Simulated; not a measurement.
**TiO: density, localisation and related maps**

```yaml
crystal:
  lattice:
    - [0.00000, 0.00000, 2.83156]
    - [2.92712, 0.00000, 0.00000]
    - [0.00000, 5.24891, 0.00000]
  atoms:
    - { symbol: Ti, position: [0.00000, 0.50000, 0.16667] }
    - { symbol: Ti, position: [0.00000, 0.00000, 0.66667] }
    - { symbol: O, position: [0.50000, 0.00000, 0.00000] }
    - { symbol: O, position: [0.50000, 0.50000, 0.50000] }
```

Space group Amm2; changed on purpose from its base cell (normal strain along x +0.0367, normal strain along y +0.0733); computed pressure about −19 GPa in this cell; computed without spin polarisation.

Level of theory: DFT PBE, scalar-relativistic, plane waves, PAW.

The density is the valence pseudo-density of a PAW calculation; it isn't the true density close to the nuclei.

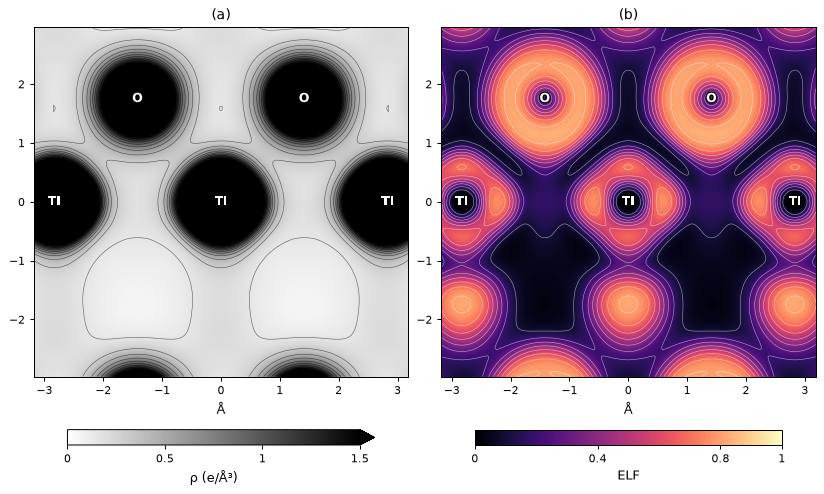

Figure 1. (a) valence pseudo-density; (b) electron localisation function on the (010) plane of the conventional cell.

> What does the map show?

The plane passes through Ti and O nuclei.
Ti–Ti (2.83 Å): ρ at the midpoint is about 0.18 e/Å³; the ELF is about 0.15 at the midpoint (no shared electron pair shows on this line).
Between the atoms the lowest density in this plane is 0.06 e/Å³.
The ELF has a maximum of about 0.80 in the space between the atoms, on no atom or two-centre bond.
The features right at Ti lie inside the PAW spheres, where the map follows smoothed inner orbitals and isn't to be read closely.

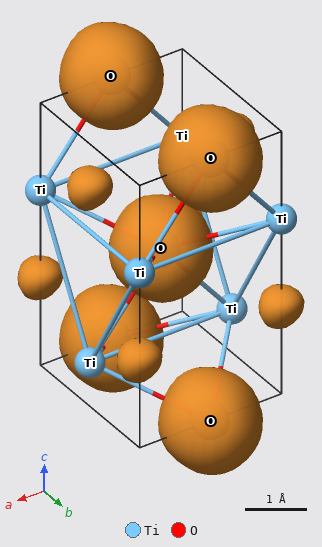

Figure 2. Isosurface of the electron localisation function at 0.65 (orange), seen at an oblique angle. Only the valence region is drawn (cores and ρ < 0.01 e/Å³ removed). Sticks mark near contacts.

> Where are the electrons localised?

The surface consists of two regions wrapped around O (the valence shell of each) and two pockets between the atoms, centred on no nucleus (multi-centre or interstitial), counted in one cell of 4 atoms. Regions shared between cells count once.


Ti–O (2.22 Å): the ELF peaks at about 0.85 in the valence shell of O, 0.6 Å from its nucleus, and is about 0.10 at the midpoint (no shared electron pair shows on this line).

> Does the calculation make it a metal, or give it a gap?

It is metallic or semimetallic at this level of theory: no gap opens; semilocal functionals without U, or without the true magnetic order, often close the gap of such compounds.

Timing: the PBE single point behind this (2 atoms in its input) needed 17 s of wall time on one thread of Intel Xeon 6975P-C (Granite Rapids), with a peak memory of 0.68 GiB. The command was `dft run input.yaml --threads 1 --pin off --max-ram 2048MiB --backend cpu --events-out ev --progress --plain --runs-dir out`. The host was shared with other jobs. The program was a development build.
